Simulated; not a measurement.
# Preparing K3SO4F (P-43m) as a host crystal, part 3 of 3

Aim: the runs on the perfect crystal K3SO4F (P-43m) that a defect calculation needs first.

Plane-wave PAW DFT, PBEsol; relaxation of the host's cell and atoms; PAW set soft_1 (the session's first sound run).

So far. Step 3 (Dielectric tensors of the host): The electronic dielectric tensor is isotropic, 2.19. The static dielectric tensor is isotropic, 5.75.

## (7) Defect free supercell relaxed from displaced atoms

This step: plane-wave PAW DFT, PBEsol; relaxation of the defect-free supercell from random displacements, a test of the host's stability; PAW set soft_1.

pristine.rattled/input.yaml

```yaml
crystal:
  lattice:
    - [-5.3816823237, 5.3816823237, 5.3816823237]
    - [5.3816823237, -5.3816823237, 5.3816823237]
    - [5.3816823237, 5.3816823237, -5.3816823237]
  atoms:
    - { symbol: K, position: [0.0, 0.25, 0.25] }
    - { symbol: K, position: [0.0, 0.75, 0.75] }
    - { symbol: K, position: [0.5, 0.25, 0.75] }
    - { symbol: K, position: [0.5, 0.75, 0.25] }
    - { symbol: K, position: [0.25, 0.25, 0.0] }
    - { symbol: K, position: [0.25, 0.75, 0.5] }
    - { symbol: K, position: [0.75, 0.25, 0.5] }
    - { symbol: K, position: [0.75, 0.75, 0.0] }
    - { symbol: K, position: [0.25, 0.0, 0.25] }
    - { symbol: K, position: [0.25, 0.5, 0.75] }
    - { symbol: K, position: [0.75, 0.0, 0.75] }
    - { symbol: K, position: [0.75, 0.5, 0.25] }
    - { symbol: S, position: [0.0, 0.0, 0.5] }
    - { symbol: S, position: [0.0, 0.5, 0.0] }
    - { symbol: S, position: [0.5, 0.0, 0.0] }
    - { symbol: S, position: [0.5, 0.5, 0.5] }
    - { symbol: O, position: [0.0, 0.0, 0.3398473969] }
    - { symbol: O, position: [0.0, 0.5, 0.8398473969] }
    - { symbol: O, position: [0.5, 0.0, 0.8398473969] }
    - { symbol: O, position: [0.5, 0.5, 0.3398473969] }
    - { symbol: O, position: [0.0, 0.3398473969, 0.0] }
    - { symbol: O, position: [0.0, 0.8398473969, 0.5] }
    - { symbol: O, position: [0.5, 0.3398473969, 0.5] }
    - { symbol: O, position: [0.5, 0.8398473969, 0.0] }
    - { symbol: O, position: [0.3398473969, 0.0, 0.0] }
    - { symbol: O, position: [0.3398473969, 0.5, 0.5] }
    - { symbol: O, position: [0.8398473969, 0.0, 0.5] }
    - { symbol: O, position: [0.8398473969, 0.5, 0.0] }
    - { symbol: O, position: [0.1601526031, 0.1601526031, 0.6601526031] }
    - { symbol: O, position: [0.1601526031, 0.6601526031, 0.1601526031] }
    - { symbol: O, position: [0.6601526031, 0.1601526031, 0.1601526031] }
    - { symbol: O, position: [0.6601526031, 0.6601526031, 0.6601526031] }
    - { symbol: F, position: [0.0, 0.0, 0.0] }
    - { symbol: F, position: [0.0, 0.5, 0.5] }
    - { symbol: F, position: [0.5, 0.0, 0.5] }
    - { symbol: F, position: [0.5, 0.5, 0.0] }
basis:
  ecutwfc: 420
  xc_grid: 2
hamiltonian:
  xc: pbesol
  pseudopotentials: { kind: paw, paw: { folder: soft_1 }, xc_functional: pbe }
kpoints:
  mp_grid: { grid: [1, 1, 1] }
scf:
  occupations: { method: fermi_dirac, width: 0.01 }
  max_iter: 80
output:
  forces: true
relax:
  f_tol: 0.01
  max_steps: 120
  random_displacement: { amplitude: 0.08, seed: 7824 }
checkpoint:
  write: "../pristine.rattled.run"
  compress: false
  write_wavefunctions: false
  write_every: 100000
```

Command:

```console
$ dft run input.yaml --threads 4 --pin off --max-ram 15073MiB --backend cpu --events-out ev --progress --plain --runs-dir out
```

Numbers of over 12 decimals in the logs are rounded to 6 here.

Log:

```text
[...]
Crystal: 36 atoms, lattice volume = 623.468 Å³
Basis set: ecut = 420 eV, 12113 PW (Γ), exchange–correlation on 128×128×128 points (8 copies of the dense FFT grid, shifted against one another)
Bands: 164, of which v1, the nominal top of the filled ones, is band 128 counted from 1 (127 counted from 0)
Symmetry: 1 space group operations
k-points: 1
[...]
SCF iter   1: F=—  HF=-33964.031287 eV  |F-HF|=—  |Δ(HF+E_count)|=         —  Δρ=1.21e-1  dr2=1.14e2  ethr=3.10e-3  ⟨swp⟩=8.0  Hψ=841  notcnv=0  defer=11
[...]
SCF iter  10: F=-33929.169827 eV  HF=-33929.169827 eV  |F-HF|=2.69e-8  |Δ(HF+E_count)|=   3.27e-8  Δρ=6.07e-6  dr2=1.88e-7  ethr=9.77e-10  ⟨swp⟩=5.0  Hψ=526  notcnv=0
SCF 1 converged in 10 iterations: F = -33929.169827 eV  dr2 = 1.88e-7
[...]
relax step   1: F+E_penalty+E_count = -33929.16982744 eV  Δ(F+E_penalty+E_count) = +0.000e0 eV  max|allowed force component| = 5.648e0 eV/Å  Δτ_max = 0.0000 Å  (10 SCF iters, dr2 threshold 2.50e-6 eV, accepted)
[...]
relax step   2: F+E_penalty+E_count = -33930.24846543 eV  Δ(F+E_penalty+E_count) = -1.079e0 eV  max|allowed force component| = 3.748e0 eV/Å  Δτ_max = 0.1943 Å  (7 SCF iters, dr2 threshold 1.00e-4 eV, accepted)
relax step   3: F+E_penalty+E_count = -33931.11479479 eV  Δ(F+E_penalty+E_count) = -8.663e-1 eV  max|allowed force component| = 6.966e-2 eV/Å  Δτ_max = 0.1511 Å  (7 SCF iters, dr2 threshold 1.00e-4 eV, accepted)
relax step   4: F+E_penalty+E_count = -33931.11684311 eV  Δ(F+E_penalty+E_count) = -2.048e-3 eV  max|allowed force component| = 1.495e-3 eV/Å  Δτ_max = 0.0134 Å  (6 SCF iters, dr2 threshold 3.03e-7 eV, accepted)
[...]
SCF iter   2: F=-33931.116843 eV  HF=-33931.116843 eV  |F-HF|=7.50e-8  |Δ(HF+E_count)|=   1.56e-5  Δρ=2.63e-6  dr2=4.98e-8  ethr=3.91e-11  ⟨swp⟩=3.0  Hψ=589  notcnv=0
SCF 5 converged in 2 iterations: F = -33931.116843 eV  dr2 = 4.98e-8
relax step   5: F+E_penalty+E_count = -33931.11684318 eV  Δ(F+E_penalty+E_count) = -6.438e-8 eV  max|allowed force component| = 1.514e-3 eV/Å  Δτ_max = 0.0000 Å  (2 SCF iters, accepted)
SCF converged after 2 iterations
Free energy (F): -33931.116843 eV
[...]
Internal energy: -33931.116843 eV  (E = F + TS)
E sigma→0 (E₀):  -33931.116843 eV
Fermi energy:    5.249064 eV
[...]
--- Forces (eV/Å), atoms counted from 1 ---
  atom   1  K      0.00061271    -0.00042117     0.00038181
  atom   2  K      0.00044998    -0.00003304     0.00022925
  atom   3  K      0.00004036     0.00012093     0.00000587
  atom   4  K     -0.00050295    -0.00004589    -0.00026741
  atom   5  K      0.00056363    -0.00081616     0.00109138
  atom   6  K     -0.00028532    -0.00012079    -0.00033237
  atom   7  K     -0.00030214     0.00045182    -0.00010441
  atom   8  K      0.00056000    -0.00040481    -0.00033928
  atom   9  K      0.00041517     0.00035399     0.00092509
  atom  10  K     -0.00030775    -0.00076083    -0.00042265
  atom  11  K      0.00049811    -0.00018637     0.00107568
  atom  12  K     -0.00003983    -0.00009041     0.00039419
  atom  13  S     -0.00015707     0.00033789    -0.00012866
  atom  14  S     -0.00064285    -0.00074191    -0.00078080
  atom  15  S     -0.00108076    -0.00004639    -0.00065291
  atom  16  S      0.00063606     0.00112116     0.00036487
  atom  17  O     -0.00044916     0.00024523     0.00055193
  atom  18  O      0.00010536     0.00007310    -0.00050175
  atom  19  O     -0.00077372     0.00061244    -0.00032251
  atom  20  O      0.00004723     0.00086284    -0.00031133
  atom  21  O      0.00023989    -0.00009172     0.00094756
  atom  22  O      0.00010447     0.00051380    -0.00077788
  atom  23  O     -0.00056326     0.00024220    -0.00075385
  atom  24  O      0.00016211    -0.00065011    -0.00045871
  atom  25  O      0.00073290    -0.00081656     0.00035609
  atom  26  O     -0.00100320    -0.00031844     0.00043417
  atom  27  O     -0.00151214    -0.00040580     0.00025039
  atom  28  O      0.00133654     0.00010475     0.00021717
  atom  29  O     -0.00046682    -0.00029536     0.00048205
  atom  30  O      0.00104446    -0.00002400     0.00064697
  atom  31  O     -0.00023097    -0.00000625    -0.00072841
  atom  32  O      0.00009600     0.00117641    -0.00063136
  atom  33  F      0.00085568     0.00026387     0.00046840
  atom  34  F      0.00018830    -0.00078550    -0.00033664
  atom  35  F     -0.00017556     0.00067260    -0.00080162
  atom  36  F     -0.00013989    -0.00014124    -0.00008329
  max |Σ_I F_I| component: 8.70e-5 eV/Å
--- Relaxed structure (5 steps of the walk, 5 accepted, 0 SCFs on fresh bases) ---
  F+E_penalty+E_count = -33931.11684318 eV   max|allowed force component| = 1.514e-3 eV/Å
  atoms:
    - { symbol: K, position: [0.000734, 0.250433, 0.250540] }
    - { symbol: K, position: [0.000733, 0.750364, 0.750481] }
    - { symbol: K, position: [0.500719, 0.250497, 0.750457] }
    - { symbol: K, position: [0.500793, 0.750556, 0.250528] }
    - { symbol: K, position: [0.250701, 0.250179, 0.000458] }
    - { symbol: K, position: [0.250735, 0.750478, 0.500605] }
    - { symbol: K, position: [0.750741, 0.250495, 0.500577] }
    - { symbol: K, position: [0.750829, 0.750289, 0.000429] }
    - { symbol: K, position: [0.250537, 0.000268, 0.250565] }
    - { symbol: K, position: [0.250872, 0.500542, 0.750691] }
    - { symbol: K, position: [0.750555, 0.000323, 0.750571] }
    - { symbol: K, position: [0.750689, 0.500483, 0.250554] }
    - { symbol: S, position: [0.000670, 0.000492, 0.500604] }
    - { symbol: S, position: [0.000765, 0.500299, 0.000520] }
    - { symbol: S, position: [0.500821, 0.000519, 0.000636] }
    - { symbol: S, position: [0.500620, 0.500427, 0.500399] }
    - { symbol: O, position: [0.000453, 0.000459, 0.340377] }
    - { symbol: O, position: [0.000866, 0.500465, 0.840464] }
    - { symbol: O, position: [0.500572, 0.000654, 0.840454] }
    - { symbol: O, position: [0.500420, 0.500406, 0.340183] }
    - { symbol: O, position: [0.000725, 0.340106, 0.000405] }
    - { symbol: O, position: [0.000691, 0.840325, 0.500515] }
    - { symbol: O, position: [0.500630, 0.340265, 0.500333] }
    - { symbol: O, position: [0.501207, 0.840482, 0.000573] }
    - { symbol: O, position: [0.340600, 0.000155, 0.000762] }
    - { symbol: O, position: [0.340587, 0.500507, 0.500649] }
    - { symbol: O, position: [0.840634, 0.000563, 0.500850] }
    - { symbol: O, position: [0.840579, 0.500240, 0.000457] }
    - { symbol: O, position: [0.160916, 0.160608, 0.660671] }
    - { symbol: O, position: [0.160870, 0.660396, 0.160745] }
    - { symbol: O, position: [0.660894, 0.160768, 0.160738] }
    - { symbol: O, position: [0.660867, 0.660550, 0.660465] }
    - { symbol: F, position: [0.000663, 0.000244, 0.000465] }
    - { symbol: F, position: [0.000804, 0.500485, 0.500603] }
    - { symbol: F, position: [0.500668, 0.000486, 0.500500] }
    - { symbol: F, position: [0.500787, 0.500450, 0.000545] }
```

Wall time 8.8 s (4 threads of Arm Neoverse V2, shared host); peak memory 0.68 GiB; 32 s of CPU time.

The steps of the relaxation:

```
step  energy less that of the first step (eV)  largest force component (eV/Å)
   1                                   0.0000                          5.6482
   2                                  -1.0786                          3.7479
   3                                  -1.9450                          0.0697
   4                                  -1.9470                          0.0015
   5                                  -1.9470                          0.0015
```

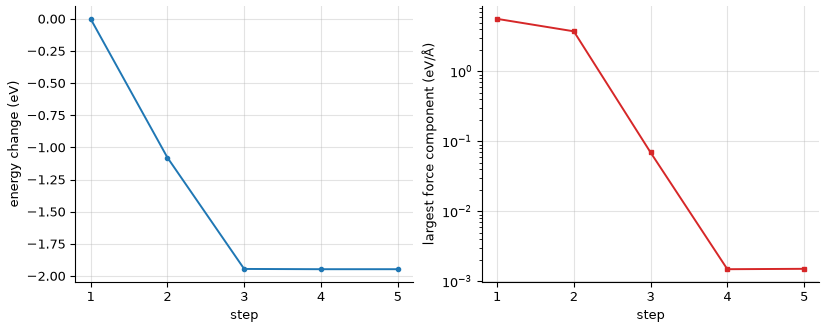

Energy and largest force along the relaxation.

The relaxation ends 54 meV an atom lower than the displaced start, with a largest force component of 0.0015 eV/Å.

## (8) Results

```
primitive cell vectors, lengths                                      : 5.382, 5.382, 5.382 Å
electronic dielectric constant                                       : 2.19
static dielectric constant                                           : 5.75
gap on the k-mesh of the response run (PBEsol)                       : 5.09 eV
supercell relaxed in its symmetry less the displaced and relaxed one : 0.000 eV
energy an atom at the zone centre alone less that on the dense mesh  : 0.003 eV
```

What this shows: Step 7: The energy fell by 1.947 eV from the randomly displaced start; the atoms end within 0.005 Å of the sites as typed, once the mean shift is taken out. The displaced cell ends within 0.01 eV of the symmetric one relaxed in its symmetry, so no lower structure shows in this supercell. The k-mesh can miss the band edges, so this gap is an upper bound at this level. All at zero temperature.

[Logs are printed without paths, hosts, clocks, repeated set-up lines and the standing remarks that a program may print on its own settings, such as how far it seeks lower states.]

[Hosts, paths, dates, database ids (printed as entryN), source tags and the programs' standing remarks are cut or masked in the printed files.]

[Runs of the host that timed out are not shown.]

[For some hosts the program warned that the k-mesh of the response run may be too coarse for force constants and the static dielectric constant; such warnings are not always shown.]
